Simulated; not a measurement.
# BAs: how well the lattice conducts heat

BAs, cubic, space group F4̄3m (No. 216); a = 4.783 Å. r²SCAN force constants from the program, at the computed lattice constants; third-order terms from a 3 × 3 × 3 supercell, between atoms up to 4.1 Å apart, 23 × 23 × 23 phonon wavevectors.

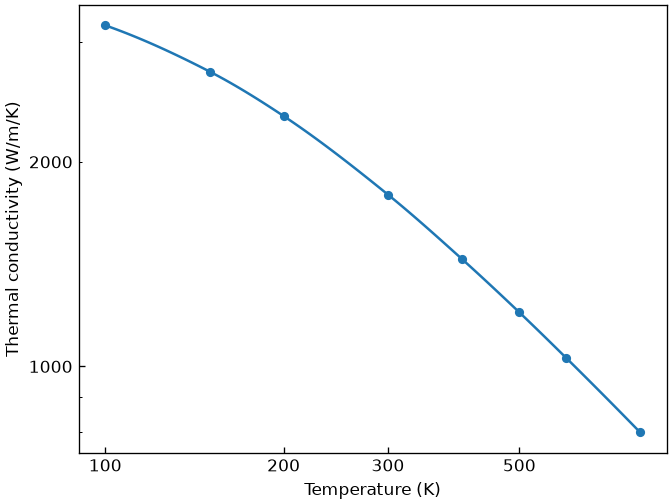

At 300 K the lattice conducts 1800 W/m/K. From 300 K up the conductivity falls as T to the power −0.82, near but not exactly 1/T. Heat carried by coherences between modes is counted too, which can flatten the curve where phonons are strongly damped. Three-phonon scattering and scattering by natural isotopes are included in the relaxation-time approximation, which counts normal processes as resistive and so tends to lie low. Four-phonon processes, which would lower the values (in BAs by a third or more), aren't included, nor are surfaces and defects, which limit real samples at low temperature.

Cost of the run (finite-displacement phonons and thermal conductivity, r2SCAN, BAs, 2 atoms in the unit cell, k-mesh 12×12×12, cutoff 500 eV, q-mesh 6×6×6, third-order supercell 3×3×3, dense mesh 23×23×23): 12 min of wall time on 1 × NVIDIA GB200 (shared by up to 2 runs) with 18 threads of Arm Neoverse V2, shared host.
